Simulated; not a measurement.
# How the lattice of KBr takes up heat

KBr, cubic, space group Fm3̄m (No. 225), with a = 6.370 Å. The phonons behind the curve were computed with LDA by density-functional perturbation theory on 4 × 4 × 4 wavevectors, at the computed lattice constants.

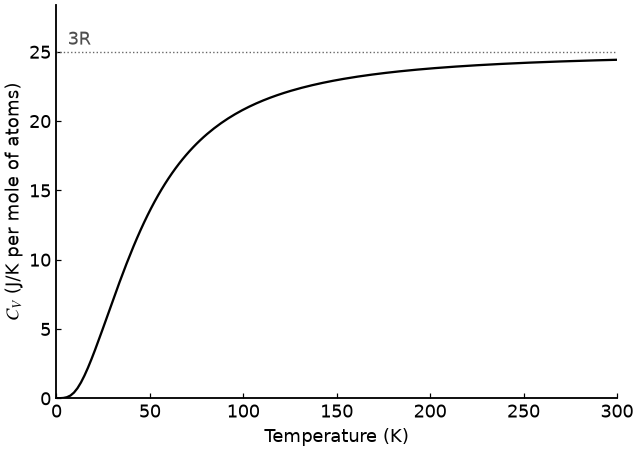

At 300 K the heat capacity is 24.4 J/K per mole of atoms, 98 % of the classical 3R = 24.9. Half of 3R is reached at 46 K and 90 % at 133 K. The highest phonon frequency is 172 cm⁻¹, which corresponds to 248 K: far below that temperature the stiffest modes are hardly excited. All of this is harmonic, at constant volume.

The run (DFPT phonons, LDA, KBr, 2 atoms, k-mesh 8×8×8, cutoff 979.6 eV, q-mesh 4×4×4) took 2.1 min on 4 threads of Arm Neoverse V2, shared host.
